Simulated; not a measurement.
# H_i in SrAl₂S₄ by LDA and PBEsol

An H interstitial, placed behind an S atom, on its antibonding side (H_i) in SrAl₂S₄ (Cccm), in a supercell of 56 atoms, run with LDA and with PBEsol, both on PBEsol geometries, the first with 1 × 1 × 1 k-points, the second with 2 × 2 × 2 k-points. Chemical potentials are those of the pure elements in each functional. Each panel has its own valence edge at zero. The table lists the levels that lie inside the gap in both.

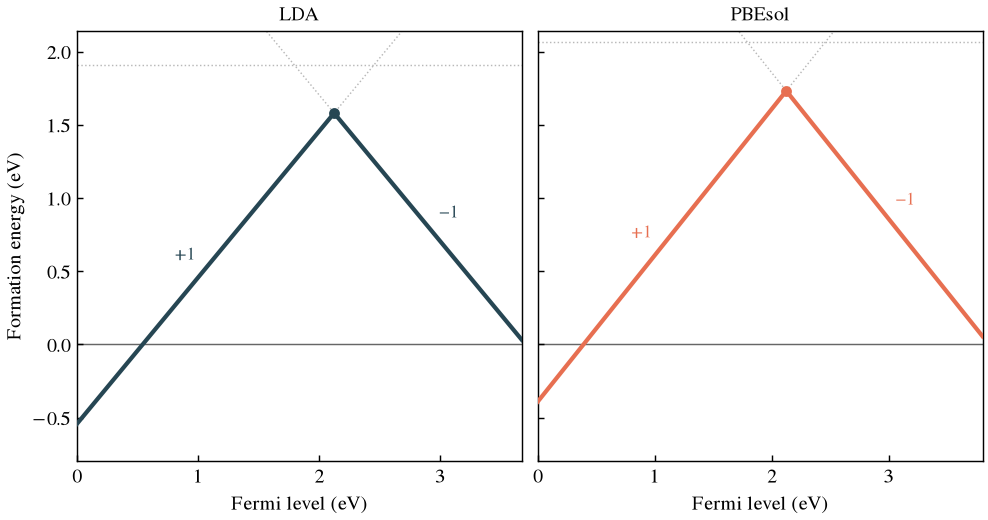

```
level above the valence edge (eV)   LDA  PBEsol
                         ε(+1/−1)  2.12    2.12
                              gap  3.67    3.80
```

The gap opens from 3.67 eV in LDA to 3.80 eV in PBEsol. Through the gap the lowest state goes +1 → −1 in both. ε(+1/−1) moves up by 0.00 eV, counted from each one's valence edge. The k-points differ too, so differences of a tenth of an eV needn't come from the functional. Charge states from +1 to −1 were run. Only this site was run; in some charge states another one may be lower. Where a line runs below zero the crystal would take up the defect until the Fermi level has moved. Dotted lines continue the other charge states. The host's structure is taken as given; whether SrAl₂S₄ has it at room conditions isn't tested.

Unless a measurement is named, the values are calculated.

Wall times in the study that this comes from, which may hold more runs than are used here, all on 4 threads of Arm Neoverse V1, shared host:

| run | level | formula | atoms | charge | k-mesh | cutoff | runs | wall time |
| --- | --- | --- | --- | --- | --- | --- | --- | --- |
| relaxation of atoms | PBEsol | Sr8Al16HS32 | 57 | -1 to +1 | 1×1×1 | 420 eV | 2 | 2.4 to 3.5 min each |
| relaxation of atoms | PBEsol, spin-polarised | Sr8Al16HS32 | 57 | 0 | 1×1×1 | 420 eV | 1 | 8.6 min |
| relaxation of atoms | PBEsol | SrAl2S4 | 28 | 0 | 1×1×2 | 420 eV | 1 | 9 s |
| SCF and bands | PBEsol | SrAl2S4 | 14 | 0 | 6×6×3 | 420 eV | 2 | 2.2 to 2.4 min each |
| SCF, from a saved state | PBEsol | Sr8Al16HS32 | 57 | -1 to +1 | 2×2×2 | 420 eV | 2 | 93 s to 1.9 min each |
| SCF, from a saved state | PBEsol, spin-polarised | Sr8Al16HS32 | 57 | 0 | 2×2×2 | 420 eV | 2 | 3.2 to 3.5 min each |
| SCF and fields at the nuclei, from a saved state | PBEsol, spin-polarised | Sr8Al16HS32 | 57 | 0 | 2×2×2 | 420 eV | 1 | 3.1 min |
| SCF | PBEsol | SrAl2S4 | 28 | 0 | 2×2×4 | 420 eV | 1 | 25 s |
| place-levels (post-processing) | PBEsol | Sr8Al16HS32 | 57 | 0 | – | – | 1 | 0.35 s |
| SCF | LDA | Sr8Al16HS32 | 57 | -1 to +1 | 1×1×1 | 420 eV | 2 | 26 s each |
| SCF and fields at the nuclei | LDA, spin-polarised | Sr8Al16HS32 | 57 | 0 | 1×1×1 | 420 eV | 1 | 61 s |
| SCF | LDA | SrAl2S4 | 28 | 0 | 1×1×2 | 420 eV | 1 | 7.3 s |
| SCF and bands | LDA | SrAl2S4 | 14 | 0 | 6×6×3 | 420 eV | 1 | 2.2 min |
| place-levels (post-processing) | LDA | Sr8Al16HS32 | 57 | 0 | – | – | 1 | 0.22 s |

Each time is that of one step. Some steps read the files of earlier runs, which need not all be listed here.
